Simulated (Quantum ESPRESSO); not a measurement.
# P K ELNES/XANES of ErP (Fm-3m) from DFT, part 3 of 4

What does one-electron theory with a core hole give for the P K edge of ErP (Fm-3m)?

Quantum ESPRESSO 7.5; X-ray absorption near-edge structure, plane-wave PAW PBEsol, one-electron final states by a Lanczos continued fraction.

So far. Step 8 (Spectrum with XCH, P atom 2): Main maxima below 24 eV (height): 1.3 eV (0.72), 3.8 eV (1.62), 6.0 eV (2.10), 7.2 eV (1.71), 8.8 eV (1.74), 12.8 eV (1.01) and 15.0 eV (0.98).  Step 8 (Spectrum with XCH, P atom 2): The total-energy difference is 2150.48 eV. One term is added: -15.96 eV, since the hole is spin-paired here and a spin-polarised one costs that much less in the free atom (computed apart). The photon energy is then 2134.52 eV.

### Step 9. Another broadening

The final state's lifetime shortens with energy, so measured features broaden above the edge; the saved Lanczos coefficients are redrawn with a width that grows.

xspectra_plot.in reads:

```
&input_xspectra
   calculation='xanes_dipole', edge='K'
   prefix='x', outdir='tmp', xiabs=2, xe0=10.6183
   xonly_plot=.true., x_save_file='xanes.sav'
   xniter=3000, xcheck_conv=20, xerror=0.005
   xcoordcrys=.false., xepsilon(1)=1, xepsilon(2)=0, xepsilon(3)=0
/
&plot
   xnepoint=413, xemin=-10, xemax=45, terminator=.true., cut_occ_states=.true.
   gamma_mode='variable', gamma_energy(1)=4, gamma_energy(2)=25, gamma_value(1)=0.3, gamma_value(2)=2.5
/
&pseudos
   filecore='../P.wfc'
/
&cut_occ
   cut_desmooth=0.1, cut_stepl=0.05, cut_stepu=0.05, cut_ierror=1e-5
/
5 5 5 0 0 0
```

Launch:

```sh
OMP_NUM_THREADS=1 xspectra.x -in xspectra_plot.in > xspectra_plot.out
```

Log:

```text
     [... banner and references ...]
Reading input_file
     -------------------------------------------------------------------------

     calculation: xanes_dipole

     xonly_plot: TRUE
        => only the spectrum plot

     main plot parameters:
        cut_occ_states: TRUE
        gamma_mode:  variable
        -> first, constant up to point ( 4.00, 0.30) [eV]
        -> then, linear up to point (25.00, 2.50) [eV]
        -> finally, constant up to xemax
        xemin [eV]: -10.00
        xemax [eV]:  45.00
        xnepoint:  413
[...]
xemin [eV]: -10.00
        xemax [eV]:  45.00
        xnepoint:  413
        energy-dependent broadening parameter:
         -> first, constant up to point ( 4.00, 0.30) [eV]
         -> then, linear up to point (25.00, 2.50) [eV]
         -> finally, constant up to xemax
        Core level energy [eV]:  -2146.
         (from electron binding energy of neutral atoms in X-ray data booklet)

     Cross-section successfully written in xanes.dat

     -------------------------------------------------------------------------
                                END JOB XSpectra
     -------------------------------------------------------------------------
[key lines of the parts left out:]
Fermi level [eV]:  10.8856
```

Run time: 1.9 s. Hardware: 1 MPI rank of Arm Neoverse V1, shared host; peak memory 0.05 GiB.

With a Lorentzian half width 0.3 eV up to 4 eV, rising linearly to 2.5 eV at 25 eV, the maxima are 1.3 eV (0.85), 3.8 eV (1.78), 6.0 eV (1.87), 8.4 eV (1.55) and 12.8 eV (0.87).

### Step 10. Spectrum with XCH, other settings, P atom 2

A test of how far the spectrum depends on this setting.

Changed against the first core-hole run: reconstruction radius r_paw to 5 bohr.

xspectra.in reads:

```
&input_xspectra
   calculation='xanes_dipole', edge='K'
   prefix='x', outdir='tmp', xiabs=2, xe0=10.6183
   xonly_plot=.false., x_save_file='xanes.sav'
   xniter=3000, xcheck_conv=20, xerror=0.005
   xcoordcrys=.false., xepsilon(1)=1, xepsilon(2)=0, xepsilon(3)=0
/
&plot
   xnepoint=413, xemin=-10, xemax=45, terminator=.true., cut_occ_states=.true.
   xgamma=0.4
/
&pseudos
   filecore='../P.wfc', r_paw(1)=5
/
&cut_occ
   cut_desmooth=0.1, cut_stepl=0.05, cut_stepu=0.05, cut_ierror=1e-5
/
4 4 4 0 0 0
```

Launch:

```sh
OMP_NUM_THREADS=1 mpirun --oversubscribe --bind-to none -np 4 xspectra.x -nk 4 -in xspectra.in > xspectra.out
```

Log:

```text
     [... banner and references ...]
Reading input_file

     calculation: xanes_dipole

     xepsilon  [cartesian coordinates]:   1.000000   0.000000   0.000000

     xonly_plot: FALSE
        => complete calculation: Lanczos + spectrum plot

     filecore (core-wavefunction file): ../P.wfc

     main plot parameters:
        cut_occ_states: TRUE
        gamma_mode:  constant
        -> using xgamma [eV]:  0.40
        xemin [eV]: -10.00
        xemax [eV]:  45.00
        xnepoint:  413
        xe0 [eV]:  10.618300 (energy zero read in input file)

[...]
Results of STEP 1 successfully written in x_save_file
     x_save_file name:
     ->  xanes.sav
     x_save_file version:  2

     ... End STEP 1 ...

     ... Begin STEP 2 ...

     The spectrum is calculated using the following parameters:
        xe0 [eV]:   10.6183
        the occupied states are elimintate from the spectrum
        xemin [eV]: -10.00
        xemax [eV]:  45.00
        xnepoint:  413
        constant broadening parameter [eV]:    0.400
        Core level energy [eV]:  -2146.
         (from electron binding energy of neutral atoms in X-ray data booklet)

     Cross-section successfully written in xanes.dat

     ... End STEP 2 ...

                                END JOB XSpectra
```

The job ended after 25 s (4 MPI ranks; peak memory 0.17 GiB; 1.7 min of CPU time).

A radius that reaches the neighbours lies outside the range of the PAW reconstruction, so the change is an artefact.

This run also has another mesh (4×4×4 against 5×5×5), so part of the 37 % r.m.s. difference comes from the mesh. The highest intensity below 16 eV goes from 6.0 eV (2.10) to 7.2 eV (2.28).

| E (eV) | first run | this run |
| --- | --- | --- |
| -2.0 | 0.05 | 0.06 |
| -0.5 | 0.14 | 0.20 |
| 1.0 | 0.47 | 0.43 |
| 2.5 | 0.67 | 0.70 |
| 4.0 | 1.51 | 2.08 |
| 5.5 | 1.36 | 0.84 |
| 7.0 | 1.56 | 2.00 |
| 8.5 | 1.71 | 1.28 |
| 10.0 | 1.22 | 0.85 |
| 11.5 | 0.63 | 0.49 |
| 13.0 | 0.99 | 1.10 |
| 14.5 | 0.82 | 0.87 |
| 16.0 | 0.60 | 0.77 |
| 17.5 | 0.96 | 1.01 |
| 19.0 | 0.63 | 0.97 |
| 20.5 | 0.69 | 1.15 |
| 22.0 | 0.91 | 1.63 |
| 23.5 | 0.88 | 1.45 |
| 25.0 | 0.94 | 1.61 |
| 26.5 | 1.49 | 3.14 |
| 28.0 | 1.57 | 4.30 |
| 29.5 | 0.78 | 1.93 |
| 31.0 | 0.76 | 1.51 |

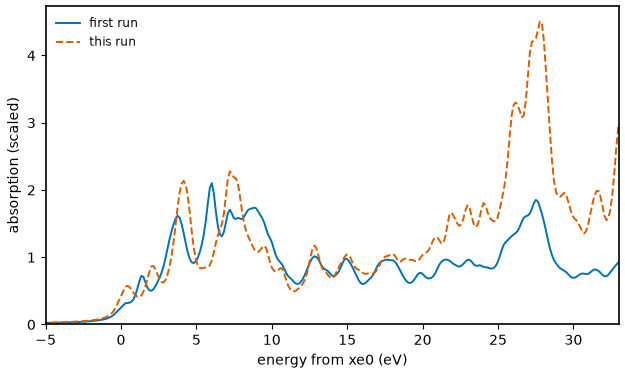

This run beside the first core-hole run.

### Step 11. Supercell with FCH, P atom 2

The holes are 5.6 Å apart. The excited electron is left out and a uniform background balances the charge.

Changed against the first core-hole run: core hole to FCH.

scf.in reads:

```
&control
   calculation='scf', prefix='x', pseudo_dir='../pp', outdir='tmp', tprnfor=.true.
/
&system
   ibrav=0, nat=8, ntyp=3, nbnd=39
   ecutwfc=40, ecutrho=300
   occupations='smearing', smearing='mv', degauss=0.015
   tot_charge=1
/
&electrons
   conv_thr=8.0e-08, electron_maxstep=120
   mixing_beta=0.5
/
ATOMIC_SPECIES
Er 1.0 Er.pbesol-spdn-kjpaw.UPF
P0 1.0 P.pbesol-nl-kjpaw-1sch.UPF
P 1.0 P.pbesol-nl-kjpaw.UPF
CELL_PARAMETERS angstrom
  0.00000000 0.00000000 5.60205984
  5.60205984 0.00000000 0.00000000
  0.00000000 5.60205984 0.00000000
ATOMIC_POSITIONS crystal
Er   0.00000000 0.00000000 0.00000000
Er   0.00000000 0.50000000 0.50000000
Er   0.50000000 0.50000000 0.00000000
Er   0.50000000 0.00000000 0.50000000
P0   0.50000000 0.50000000 0.50000000
P    0.50000000 0.00000000 0.00000000
P    0.00000000 0.00000000 0.50000000
P    0.00000000 0.50000000 0.00000000
K_POINTS automatic
5 5 5 0 0 0
```

Launch:

```sh
OMP_NUM_THREADS=1 mpirun --oversubscribe --bind-to none -np 4 pw.x -nk 4 -in scf.in > scf.out
```

Log:

```text
     [... banner and references ...]
[banner, memory and clock lines left out]
using ibrav=0 with symmetry is DISCOURAGED, use correct ibrav instead

     G-vector sticks info

     bravais-lattice index     =            0
     lattice parameter (alat)  =      10.5864  a.u.
     unit-cell volume          =    1186.4237 (a.u.)^3
     number of atoms/cell      =            8
     number of atomic types    =            3
     number of electrons       =        64.00
     number of Kohn-Sham states=           39
     kinetic-energy cutoff     =      40.0000  Ry
     charge density cutoff     =     300.0000  Ry
     scf convergence threshold =      8.0E-08
     mixing beta               =       0.5000
     number of iterations used =            8  plain     mixing
     Exchange-correlation= SLA  PW   PSX  PSC
                           (   1   4  10   8   0   0   0)

     celldm(1)=  10.586359  celldm(2)=   0.000000  celldm(3)=   0.000000
     celldm(4)=   0.000000  celldm(5)=   0.000000  celldm(6)=   0.000000

     crystal axes: (cart. coord. in units of alat)
               a(1) = (   0.000000   0.000000   1.000000 )
               a(2) = (   1.000000   0.000000   0.000000 )
               a(3) = (   0.000000   1.000000   0.000000 )

     reciprocal axes: (cart. coord. in units 2 pi/alat)
               b(1) = (  0.000000  0.000000  1.000000 )
               b(2) = (  1.000000  0.000000  0.000000 )
               b(3) = (  0.000000  1.000000  0.000000 )

     PseudoPot. #1 for Er:     Pseudo is Projector augmented-wave + core cor, Zval = 11.0

     ../pp/P.pbesol-nl-kjpaw-1sch.UPF
     Pseudo is Projector augmented-wave + core cor, Zval =  6.0
[...]
estimated scf accuracy    <       0.00000009 Ry

     iteration # 10     ecut=    40.00 Ry     beta= 0.50
     Davidson diagonalization with overlap
     ethr =  1.46E-10,  avg # of iterations =  4.1

     End of self-consistent calculation

          k = 0.0000 0.0000 0.0000 (  5041 PWs)   bands (ev):

   -40.5460 -40.5374 -40.5374 -39.9313 -14.5223 -14.5223 -14.5223 -14.3317
   -14.3317 -14.3317 -14.3297 -14.3297 -14.3297 -13.7991 -13.7991 -13.7991
    -2.7555  -0.2577   0.6256   0.6256   6.3173   6.3173   6.3173   8.2639
     8.2639   8.2639   9.3354   9.3354   9.3354   9.3879   9.3879   9.3879
    10.2243  10.2243  10.2243  11.4872  11.4872  11.4872  12.2490

     [... bands of 9 further k-points ...]

     the Fermi energy is     9.7743 ev

!    total energy              =   -2658.30252999 Ry
     total all-electron energy =   -107233.373093 Ry
     estimated scf accuracy    <          3.0E-09 Ry
     smearing contrib. (-TS)   =       0.00046821 Ry
     internal energy E=F+TS    =   -2658.30299820 Ry

     The total energy is F=E-TS. E is the sum of the following terms:
     one-electron contribution =     -48.83103963 Ry
     hartree contribution      =      53.60963497 Ry
     xc contribution           =    -245.97545070 Ry
     ewald contribution        =    -305.08147454 Ry
     one-center paw contrib.   =   -2112.02466830 Ry

     convergence has been achieved in  10 iterations

     Forces acting on atoms (cartesian axes, Ry/au):

     atom    1 type  1   force =     0.00000000    0.00000000    0.00000000
     atom    2 type  1   force =     0.00000000    0.00000000    0.00000000
     atom    3 type  1   force =     0.00000000    0.00000000    0.00000000
[...]
atom    7 type  3   force =     0.00000000    0.00000000    0.00000000
     atom    8 type  3   force =     0.00000000    0.00000000    0.00000000

     Total force =     0.000000     Total SCF correction =     0.000000

     XML data file, charge density, pseudopotentials, collected wavefunctions
```

Wall time 23 s (4 MPI ranks); peak memory 0.21 GiB; 91 s of CPU time.

Energy with the hole: -1458984.367 eV, cores included.

### Step 12. Spectrum with FCH, P atom 2

Changed against the first core-hole run: core hole to FCH.

xspectra.in, as its differences from that of step 10:

```diff
@@ -2,3 +2,3 @@
    calculation='xanes_dipole', edge='K'
-   prefix='x', outdir='tmp', xiabs=2, xe0=10.6183
+   prefix='x', outdir='tmp', xiabs=2, xe0=9.7743
    xonly_plot=.false., x_save_file='xanes.sav'
@@ -12,3 +12,3 @@
 &pseudos
-   filecore='../P.wfc', r_paw(1)=5
+   filecore='../P.wfc'
 /
@@ -17,2 +17,2 @@
 /
-4 4 4 0 0 0
+5 5 5 0 0 0
```

Launch:

```sh
OMP_NUM_THREADS=1 mpirun --oversubscribe --bind-to none -np 4 xspectra.x -nk 4 -in xspectra.in > xspectra.out
```

Log:

```text
     [... banner and references ...]
Reading input_file

     calculation: xanes_dipole

     xepsilon  [cartesian coordinates]:   1.000000   0.000000   0.000000

     xonly_plot: FALSE
        => complete calculation: Lanczos + spectrum plot

     filecore (core-wavefunction file): ../P.wfc

     main plot parameters:
        cut_occ_states: TRUE
        gamma_mode:  constant
        -> using xgamma [eV]:  0.40
        xemin [eV]: -10.00
        xemax [eV]:  45.00
        xnepoint:  413
        xe0 [eV]:   9.774300 (energy zero read in input file)

[...]
Results of STEP 1 successfully written in x_save_file
     x_save_file name:
     ->  xanes.sav
     x_save_file version:  2

     ... End STEP 1 ...

     ... Begin STEP 2 ...

     The spectrum is calculated using the following parameters:
        xe0 [eV]:    9.7743
        the occupied states are elimintate from the spectrum
        xemin [eV]: -10.00
        xemax [eV]:  45.00
        xnepoint:  413
        constant broadening parameter [eV]:    0.400
        Core level energy [eV]:  -2146.
         (from electron binding energy of neutral atoms in X-ray data booklet)

     Cross-section successfully written in xanes.dat

     ... End STEP 2 ...

                                END JOB XSpectra
```

Wall time 57 s (4 MPI ranks); peak memory 0.17 GiB.

| E (eV) | first run | this run |
| --- | --- | --- |
| -2.0 | 0.05 | 0.04 |
| -1.0 | 0.08 | 0.06 |
| 0.0 | 0.25 | 0.14 |
| 1.0 | 0.47 | 0.34 |
| 2.0 | 0.50 | 0.54 |
| 3.0 | 1.04 | 0.53 |
| 4.0 | 1.51 | 1.18 |
| 5.0 | 0.96 | 1.44 |
| 6.0 | 2.09 | 1.01 |
| 7.0 | 1.56 | 2.08 |
| 8.0 | 1.57 | 1.70 |
| 9.0 | 1.71 | 1.58 |
| 10.0 | 1.22 | 1.71 |
| 11.0 | 0.75 | 1.19 |
| 12.0 | 0.66 | 0.75 |
| 13.0 | 0.99 | 0.70 |
| 14.0 | 0.73 | 1.00 |
| 15.0 | 0.97 | 0.74 |
| 16.0 | 0.60 | 0.97 |
| 17.0 | 0.87 | 0.62 |
| 18.0 | 0.95 | 0.91 |
| 19.0 | 0.63 | 0.97 |
| 20.0 | 0.75 | 0.64 |
| 21.0 | 0.84 | 0.76 |
| 22.0 | 0.91 | 0.89 |
| 23.0 | 0.96 | 0.92 |
| 24.0 | 0.86 | 0.99 |
| 25.0 | 0.94 | 0.88 |
| 26.0 | 1.33 | 1.01 |
| 27.0 | 1.63 | 1.37 |
| 28.0 | 1.57 | 1.67 |
| 29.0 | 0.86 | 1.54 |
| 30.0 | 0.70 | 0.87 |
| 31.0 | 0.76 | 0.72 |
| 32.0 | 0.73 | 0.78 |

Against the first run the r.m.s. difference is 31 %. A shift of +1.0 eV leaves 5 %. The highest intensity below 16 eV goes from 6.0 eV (2.10) to 7.0 eV (2.15).

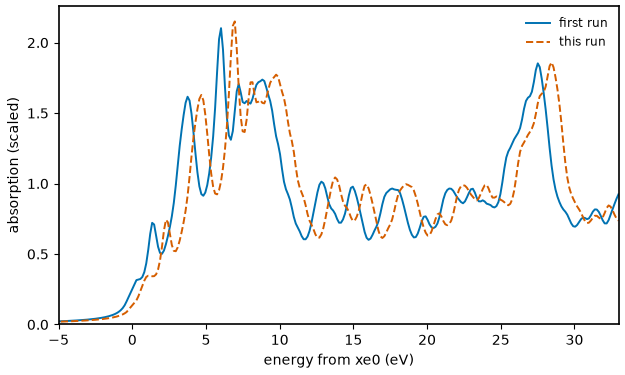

The effect of the change (core hole to FCH).

The photon energy of the zero moves by -0.58 eV.

### Step 13. The atom with a core hole

The transition-state run needs a data set with half a core electron removed.

P.pbesol-nl-kjpaw-1shch.ld1.in reads:

```
&input
   title='P', zed=15., rel=1, iswitch=3, dft='PBESOL',
   config='1s1.5 2s2 2p6 3s2 3p3.5 3d-1'
/
&inputp
   file_pseudopw='P.pbesol-nl-kjpaw-1shch.UPF', author='',
   lpaw=.true.,
   pseudotype=3,
   lloc=2,
   which_augfun='PSQ',
   rmatch_augfun_nc=.true.,
   nlcc=.true.,
   new_core_ps=.true.,
   rcore=1.5,
   tm=.true.,
   zval=5.5,
   lgipaw_reconstruction=.true., use_paw_as_gipaw=.true.
/
5
3S  1  0  2.00  0.00  1.50  1.80  0.0
3S  1  0  0.00  6.00  1.50  1.80  0.0
3P  2  1  3.50  0.00  1.50  1.80  0.0
3P  2  1  0.00  3.00  1.50  1.80  0.0
3D  3  2  0.00  1.50  1.70  1.70  0.0
```

Launch:

```sh
ld1.x < P.pbesol-nl-kjpaw-1shch.ld1.in > P.pbesol-nl-kjpaw-1shch.ld1.out
```

Log:

```text
     [... banner and references ...]
PAW data will be used for GIPAW calculation
     --------------------------- All-electron run ----------------------------

     P
     scalar relativistic calculation

     atomic number is 15.00
     dft =PBESOL   lsd =0 sic =0 latt =0  beta=0.20 tr2=1.0E-14
     Exchange-correlation= PBESOL
                           (   1   4  10   8   0   0   0)
     mesh =1147 r(mesh) = 101.18493 a.u. xmin = -7.00 dx = 0.01250
     1 Ry =  13.60569312 eV, c = 137.03599908

     n l     nl                  e(Ry)          e(Ha)          e(eV)
[...]
2 1     3P   1( 3.50)       -0.46105       -0.46105        0.00000

     eps = 5.9E-15  iter =  3

     Etot =    -604.989107 Ry,    -302.494554 Ha,   -8231.296135 eV
     Etotps =   -52.707090 Ry,     -26.353545 Ha,    -717.116497 eV

     Ekin =      21.231830 Ry,      10.615915 Ha,     288.873764 eV
     Encl =     -46.420048 Ry,     -23.210024 Ha,    -631.576932 eV
     Ehrt =      13.361076 Ry,       6.680538 Ha,     181.786699 eV
     Ecxc =     -40.879948 Ry,     -20.439974 Ha,    -556.200028 eV
     (Ecc =      -0.552556 Ry,      -0.276278 Ha,      -7.517910 eV)

     ---------------------- End of pseudopotential test ----------------------
```

The job ended after 0.7 s (1 MPI rank; peak memory 0.12 GiB).

### Step 14. Supercell with HCH, P atom 2

The holes are 5.6 Å apart. Half a hole is Slater's transition state, a compromise that weakens the attraction.

Changed against the first core-hole run: core hole from full to half.

scf.in, as its differences from that of step 11:

```diff
@@ -7,3 +7,3 @@
    occupations='smearing', smearing='mv', degauss=0.015
-   tot_charge=1
+   tot_charge=0.5
 /
@@ -15,3 +15,3 @@
 Er 1.0 Er.pbesol-spdn-kjpaw.UPF
-P0 1.0 P.pbesol-nl-kjpaw-1sch.UPF
+P0 1.0 P.pbesol-nl-kjpaw-1shch.UPF
 P 1.0 P.pbesol-nl-kjpaw.UPF
```

Launch:

```sh
OMP_NUM_THREADS=1 mpirun --oversubscribe --bind-to none -np 4 pw.x -nk 4 -in scf.in > scf.out
```

Log:

```text
     [... banner and references ...]
[banner, memory and clock lines left out]
using ibrav=0 with symmetry is DISCOURAGED, use correct ibrav instead

     G-vector sticks info

     bravais-lattice index     =            0
     lattice parameter (alat)  =      10.5864  a.u.
     unit-cell volume          =    1186.4237 (a.u.)^3
     number of atoms/cell      =            8
     number of atomic types    =            3
     number of electrons       =        64.00
     number of Kohn-Sham states=           39
     kinetic-energy cutoff     =      40.0000  Ry
     charge density cutoff     =     300.0000  Ry
     scf convergence threshold =      8.0E-08
     mixing beta               =       0.5000
     number of iterations used =            8  plain     mixing
     Exchange-correlation= SLA  PW   PSX  PSC
                           (   1   4  10   8   0   0   0)

     celldm(1)=  10.586359  celldm(2)=   0.000000  celldm(3)=   0.000000
     celldm(4)=   0.000000  celldm(5)=   0.000000  celldm(6)=   0.000000

     crystal axes: (cart. coord. in units of alat)
               a(1) = (   0.000000   0.000000   1.000000 )
               a(2) = (   1.000000   0.000000   0.000000 )
               a(3) = (   0.000000   1.000000   0.000000 )

     reciprocal axes: (cart. coord. in units 2 pi/alat)
               b(1) = (  0.000000  0.000000  1.000000 )
               b(2) = (  1.000000  0.000000  0.000000 )
               b(3) = (  0.000000  1.000000  0.000000 )

     PseudoPot. #1 for Er:     Pseudo is Projector augmented-wave + core cor, Zval = 11.0

     ../pp/P.pbesol-nl-kjpaw-1shch.UPF
     Pseudo is Projector augmented-wave + core cor, Zval =  5.5
[...]
estimated scf accuracy    <       0.00000020 Ry

     iteration # 10     ecut=    40.00 Ry     beta= 0.50
     Davidson diagonalization with overlap
     ethr =  1.37E-10,  avg # of iterations =  2.0

     End of self-consistent calculation

          k = 0.0000 0.0000 0.0000 (  5041 PWs)   bands (ev):

   -40.4638 -40.4551 -40.4551 -40.1596 -14.4195 -14.4195 -14.4195 -14.2910
   -14.2910 -14.2910 -14.2741 -14.2741 -14.2741 -14.0214 -14.0214 -14.0214
    -1.4572  -0.2305   0.4846   0.4846   6.8906   6.8906   6.8906   8.6329
     8.6329   8.6329   9.2118   9.2118   9.2118   9.3191   9.3191   9.3191
    10.1596  10.1596  10.1596  11.4184  11.4184  11.4184  12.2340

     [... bands of 9 further k-points ...]

     the Fermi energy is     9.7096 ev

!    total energy              =   -2658.34769375 Ry
     total all-electron energy =   -107313.433217 Ry
     estimated scf accuracy    <       0.00000006 Ry
     smearing contrib. (-TS)   =       0.00043648 Ry
     internal energy E=F+TS    =   -2658.34813023 Ry

     The total energy is F=E-TS. E is the sum of the following terms:
     one-electron contribution =     -47.95976898 Ry
     hartree contribution      =      53.22132202 Ry
     xc contribution           =    -245.96884369 Ry
     ewald contribution        =    -301.58269410 Ry
     one-center paw contrib.   =   -2116.05814547 Ry

     convergence has been achieved in  10 iterations

     Forces acting on atoms (cartesian axes, Ry/au):

     atom    1 type  1   force =     0.00000000    0.00000000    0.00000000
     atom    2 type  1   force =     0.00000000    0.00000000    0.00000000
     atom    3 type  1   force =     0.00000000    0.00000000    0.00000000
[...]
atom    7 type  3   force =     0.00000000    0.00000000    0.00000000
     atom    8 type  3   force =     0.00000000    0.00000000    0.00000000

     Total force =     0.000000     Total SCF correction =     0.000000

     XML data file, charge density, pseudopotentials, collected wavefunctions
```

It took 23 s on 4 MPI ranks; peak memory 0.21 GiB; 91 s of CPU time.

Energy with the hole: -1460073.640 eV, cores included.

(Part 3 of 4 ends here.)

[Banner, clock and machine lines of the logs are left out without a mark of their own.]

[Logs are printed without paths, hosts, clocks, repeated set-up lines and the standing remarks that a program may print on its own settings, such as how far it seeks lower states.]

[Hosts, paths, dates, database ids (printed as entryN), source tags and the programs' standing remarks are cut or masked in the printed files.]

[Lists of maxima count a maximum above −3 eV only where it reaches 4 % of the highest in the window and stands out from its surroundings by 2 % of it (1.5 % where it reaches 55 %); shoulders and weaker maxima are passed over, and of the rest the first, up to two pre-edge ones and the few strongest are named.]
